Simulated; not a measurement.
# C₂H₉InN₂: a spread of methods and bases

How do the results and run time of C₂H₉InN₂ respond when the settings are drawn wide?

Computed with an electronic-structure code, Gaussian basis. Level: the settings change from run to run.

### 1 The relaxed structure

An earlier PBE0-D4 in a triple-zeta def2 set relaxation fixed the geometry. In takes a core potential in def2 sets; no spin-orbit term is included.

SMILES `C[CH2][In]([NH2])[NH2]`, 14 atoms, charge 0, spin multiplicity 1.

Atoms are counted from 1 here; the program's logs count them from 0.

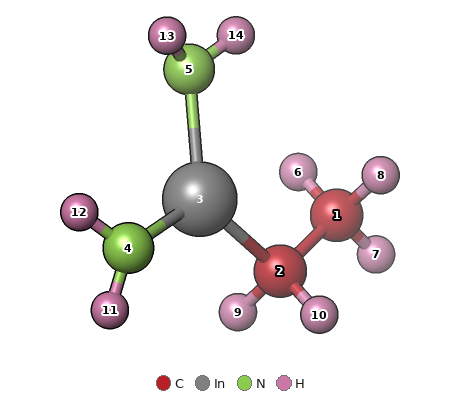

The structure; carbon red, indium grey, nitrogen green, hydrogen pink; atoms are numbered from 1 in the order of the file.

### 2 r2SCAN50/STO-3G

Options: a grid of angular degree 11, D4 dispersion.

in.yaml

```yaml
crystal:
  periodic: [false, false, false]
  atoms:
    - {symbol: C, position_ang: [0.007046, 2.163306, 0.514162]}
    - {symbol: C, position_ang: [-0.690816, 0.872303, 0.922216]}
    - {symbol: In, position_ang: [-0.035566, -0.858753, -0.176608]}
    - {symbol: N, position_ang: [-0.879252, -2.701471, -0.126928]}
    - {symbol: N, position_ang: [1.556537, -0.776468, -1.431020]}
    - {symbol: H, position_ang: [1.089167, 2.103394, 0.655676]}
    - {symbol: H, position_ang: [-0.349047, 3.015696, 1.102373]}
    - {symbol: H, position_ang: [-0.165475, 2.404557, -0.537954]}
    - {symbol: H, position_ang: [-0.530937, 0.661252, 1.983116]}
    - {symbol: H, position_ang: [-1.772899, 0.951199, 0.787939]}
    - {symbol: H, position_ang: [-1.419984, -2.971022, 0.680806]}
    - {symbol: H, position_ang: [-0.325145, -3.488473, -0.430614]}
    - {symbol: H, position_ang: [1.667837, -1.488383, -2.136981]}
    - {symbol: H, position_ang: [1.848546, 0.112862, -1.806173]}
basis:
  gaussian: {orbitals: STO-3G, final_grid: {core_spheres: 5, valence_spheres: 4, degree: 11}}
hamiltonian: {xc: {name: r2SCAN50}, dispersion: d4}
```

Run with:

```sh
$ dft run in.yaml --threads 4 --pin off --events-out ev --progress --plain --max-ram 11315MiB
```

Standard output:

```text
Functional definition: r2SCAN50
  name "r2SCAN50"
  cite "Bursch, Neugebauer, Ehlert & Grimme, J. Chem. Phys. 156, 134105 (2022) doi:10.1063/5.0086040"
  cite "Furness, Kaplan, Ning, Perdew & Sun, J. Phys. Chem. Lett. 11, 8208 (2020) doi:10.1021/acs.jpclett.0c02405"
  cite "Furness, Kaplan, Ning, Perdew & Sun, J. Phys. Chem. Lett. 11, 9248 (2020) doi:10.1021/acs.jpclett.0c03077"
  parent r2scan
  parameter a = 0.5
  parameter k0 = 0.174
  parameter k1 = 0.065
  parameter a1 = 4.9479
  exchange = (1 - a)*r2scan_x(k0 = k0, k1 = k1, a1 = a1) + a*exact_x
  correlation = r2scan_c
775 factors; integrals over basis functions are off by at most 5.9e-5 eV
mean field evaluation 1: about -159835.0559 eV, gradient 2.6e1 eV
mean field evaluation 2: about -159836.0564 eV, gradient 2.0e1 eV
mean field evaluation 4: about -159837.3189 eV, gradient 5.4e-1 eV
mean field evaluation 8: about -159837.4080 eV, gradient 2.0e-2 eV
mean field -159837.40804071 eV, -5873.9164038097 hartree, gradient 2.7e-5 eV, S^2 0.000000; 0 other end points of the search recorded, 0 dependent functions left out
reference -159837.40805183 eV, -5873.9164042183 hartree; 42, 42 occupied and 14, 14 virtual orbitals, 775 factors
Total energy: -159837.49542791 eV, -5873.9196152299 hartree
```

Wall time 0.9 s (4 threads of Arm Neoverse V1, shared host).

### 3 B97/def2-mTZVP

This run has multiplicity 3, atoms shaken by 0.03 Å.

in.yaml

```yaml
crystal:
  periodic: [false, false, false]
  atoms:
    - {symbol: C, position_ang: [0.018907, 2.186934, 0.514684]}
    - {symbol: C, position_ang: [-0.627461, 0.875049, 0.954921]}
    - {symbol: In, position_ang: [-0.056582, -0.878293, -0.166608]}
    - {symbol: N, position_ang: [-0.804938, -2.687359, -0.145781]}
    - {symbol: N, position_ang: [1.552732, -0.727679, -1.441742]}
    - {symbol: H, position_ang: [1.082383, 2.060657, 0.683755]}
    - {symbol: H, position_ang: [-0.389394, 3.023456, 1.079056]}
    - {symbol: H, position_ang: [-0.126607, 2.434598, -0.549381]}
    - {symbol: H, position_ang: [-0.541976, 0.643093, 1.991000]}
    - {symbol: H, position_ang: [-1.794886, 0.935119, 0.761024]}
    - {symbol: H, position_ang: [-1.354693, -2.911189, 0.717681]}
    - {symbol: H, position_ang: [-0.333224, -3.466457, -0.439447]}
    - {symbol: H, position_ang: [1.717472, -1.471150, -2.144171]}
    - {symbol: H, position_ang: [1.866731, 0.153465, -1.781915]}
basis:
  gaussian: {orbitals: def2-mTZVP}
magnetization: {spin_polarized: true, initial_magnetization: 2}
hamiltonian: {xc: {name: B97}}
```

Launched as before.

Standard output, cut to the lines that bear on the results:

```text
Functional definition: B97
  name "B97"
  cite "Becke, J. Chem. Phys. 107, 8554 (1997) doi:10.1063/1.475007"
[...]
      + integral(e_c_pw_opposite_spin*poly(b97_u_opposite, cos0, cos1, cos2))
1451 factors; their error is unknown
[...]
mean field -10370.34765922 eV, -381.1032472021 hartree, gradient 1.1e-5 eV, S^2 2.019458; 7 other end points of the search recorded, 0 dependent functions left out
reference -10370.34772833 eV, -381.1032497421 hartree; 29, 27 occupied and 110, 112 virtual orbitals, 1451 factors
Total energy: -10370.34772833 eV, -381.1032497421 hartree
```

Wall time 17 s (4 threads of Arm Neoverse V1, shared host); peak memory 0.69 GiB.

⟨S²⟩ 2.019.

### 4 r2SCAN50/def2-TZVPP

Set apart from the defaults: charge -1, multiplicity 2, D4 dispersion, the search for lower states set to full.

in.yaml

```yaml
crystal:
  periodic: [false, false, false]
  atoms:
    - {symbol: C, position_ang: [0.007046, 2.163306, 0.514162]}
    - {symbol: C, position_ang: [-0.690816, 0.872303, 0.922216]}
    - {symbol: In, position_ang: [-0.035566, -0.858753, -0.176608]}
    - {symbol: N, position_ang: [-0.879252, -2.701471, -0.126928]}
    - {symbol: N, position_ang: [1.556537, -0.776468, -1.431020]}
    - {symbol: H, position_ang: [1.089167, 2.103394, 0.655676]}
    - {symbol: H, position_ang: [-0.349047, 3.015696, 1.102373]}
    - {symbol: H, position_ang: [-0.165475, 2.404557, -0.537954]}
    - {symbol: H, position_ang: [-0.530937, 0.661252, 1.983116]}
    - {symbol: H, position_ang: [-1.772899, 0.951199, 0.787939]}
    - {symbol: H, position_ang: [-1.419984, -2.971022, 0.680806]}
    - {symbol: H, position_ang: [-0.325145, -3.488473, -0.430614]}
    - {symbol: H, position_ang: [1.667837, -1.488383, -2.136981]}
    - {symbol: H, position_ang: [1.848546, 0.112862, -1.806173]}
basis:
  gaussian: {orbitals: def2-TZVPP}
total_charge: -1
magnetization: {spin_polarized: true, initial_magnetization: 1}
hamiltonian: {xc: {name: r2SCAN50}, dispersion: d4}
scf: {lower_state_search: full}
output: {forces: true}
```

Launched as before.

Standard output, cut to the lines that bear on the results:

```text
Functional definition: r2SCAN50
  name "r2SCAN50"
  cite "Bursch, Neugebauer, Ehlert & Grimme, J. Chem. Phys. 156, 134105 (2022) doi:10.1063/5.0086040"
  cite "Furness, Kaplan, Ning, Perdew & Sun, J. Phys. Chem. Lett. 11, 8208 (2020) doi:10.1021/acs.jpclett.0c02405"
  cite "Furness, Kaplan, Ning, Perdew & Sun, J. Phys. Chem. Lett. 11, 9248 (2020) doi:10.1021/acs.jpclett.0c03077"
  parent r2scan
[...]
1836 factors; their error is unknown
[...]
mean field -10372.02924597 eV, -381.1650443755 hartree, gradient 5.2e-7 eV, S^2 0.754481; 10 other end points of the search recorded, 0 dependent functions left out
[...]
reference -10372.02926658 eV, -381.1650451328 hartree; 29, 28 occupied and 271, 272 virtual orbitals, 1836 factors
Total energy: -10372.12902443 eV, -381.1687111664 hartree
Atom 0 at     0.007046     2.163306     0.514162 Å, force    -0.118650     0.058938     0.070835 eV/Å
[...]
Atom 4 at     1.556537    -0.776468    -1.431020 Å, force     0.782305     0.101037    -0.736912 eV/Å
Atom 5 at     1.089167     2.103394     0.655676 Å, force    -0.279412    -0.048062    -0.028187 eV/Å
Atom 6 at    -0.349047     3.015696     1.102373 Å, force     0.117768    -0.101164    -0.105451 eV/Å
Atom 7 at    -0.165475     2.404557    -0.537954 Å, force     0.025002    -0.125356     0.250240 eV/Å
Atom 8 at    -0.530937     0.661252     1.983116 Å, force     0.034740     0.108164    -0.476917 eV/Å
Atom 9 at    -1.772899     0.951199     0.787939 Å, force     0.273378     0.148068     0.039814 eV/Å
Atom 10 at    -1.419984    -2.971022     0.680806 Å, force     0.516374     0.149117    -0.321320 eV/Å
Atom 11 at    -0.325145    -3.488473    -0.430614 Å, force    -0.196542     0.435676     0.332171 eV/Å
Atom 12 at     1.667837    -1.488383    -2.136981 Å, force    -0.132249     0.434960     0.245285 eV/Å
Atom 13 at     1.848546     0.112862    -1.806173 Å, force    -0.291325    -0.475595     0.017350 eV/Å
Dipole moment:    -0.161525     0.444163    -0.162713 e Å
```

It took 1.9 min on 4 threads of Arm Neoverse V1, shared host; peak memory 1.8 GiB.

Largest force 1.233 eV/Å, ⟨S²⟩ 0.754.

### 5 B97M-V/def2-TZVP

This run has density fitting with def2-universal-jkfit.

in.yaml, as its differences from that of step 4:

```diff
@@ -18,7 +18,4 @@
 basis:
-  gaussian: {orbitals: def2-TZVPP}
-total_charge: -1
-magnetization: {spin_polarized: true, initial_magnetization: 1}
-hamiltonian: {xc: {name: r2SCAN50}, dispersion: d4}
-scf: {lower_state_search: full}
+  gaussian: {orbitals: def2-TZVP, fitting: {mean_field: def2-universal-jkfit}}
+hamiltonian: {xc: {name: B97M-V}}
 output: {forces: true}
```

The command is unchanged.

Standard output, cut to the lines that bear on the results:

```text
Functional definition: B97M-V
  name "B97M-V"
  cite "Mardirossian & Head-Gordon, J. Chem. Phys. 142, 074111 (2015) doi:10.1063/1.4907719"
  cite "Becke, J. Chem. Phys. 107, 8554 (1997) doi:10.1063/1.475007"
  cite "Vydrov & Van Voorhis, J. Chem. Phys. 133, 244103 (2010) doi:10.1063/1.3521275"
  # Of w^i u^j: cxij and so on, Table III.
[...]
  gx(w, u) = cx00 + cx01*u + cx02*u^2 + (cx10 + cx11*u)*w
  gss(w, u) = css00 + css02*u^2 + css10*w + (css32*w^3 + css42*w^4)*u^2
  gos(w, u) = cos00 + cos01*u + cos03*u^3 + cos10*w + cos32*w^3*u^2
[...]
      + integral(e_c_pw_mod_opposite_spin*gos(b97_w_opposite, b97_u_opposite)) + vv10(b, c)
684 factors; integrals over basis functions are off by at most 4.6e-1 eV
[...]
mean field -10376.56698409 eV, -381.3318031756 hartree, gradient 5.2e-6 eV, S^2 0.000000; 0 other end points of the search recorded, 0 dependent functions left out
[...]
Atom 4 at     1.556537    -0.776468    -1.431020 Å, force     0.200647    -0.002187    -0.150330 eV/Å
Atom 5 at     1.089167     2.103394     0.655676 Å, force    -0.164869     0.018396    -0.024950 eV/Å
Atom 6 at    -0.349047     3.015696     1.102373 Å, force     0.069444    -0.102262    -0.097802 eV/Å
Atom 7 at    -0.165475     2.404557    -0.537954 Å, force     0.032279    -0.030941     0.160215 eV/Å
Atom 8 at    -0.530937     0.661252     1.983116 Å, force    -0.039095     0.049029    -0.123261 eV/Å
Atom 9 at    -1.772899     0.951199     0.787939 Å, force     0.131003     0.008104     0.039508 eV/Å
Atom 10 at    -1.419984    -2.971022     0.680806 Å, force     0.110139    -0.026435    -0.096724 eV/Å
Atom 11 at    -0.325145    -3.488473    -0.430614 Å, force    -0.089963     0.060580     0.095391 eV/Å
Atom 12 at     1.667837    -1.488383    -2.136981 Å, force     0.005165     0.138535     0.039861 eV/Å
Atom 13 at     1.848546     0.112862    -1.806173 Å, force    -0.033207    -0.140485    -0.020496 eV/Å
Dipole moment:    -0.048760     0.089791     0.089305 e Å
```

Wall time 9.5 s (4 threads of Arm Neoverse V1, shared host).

Largest force 0.256 eV/Å, dipole 0.65 D.

[end of part 1 of 2]
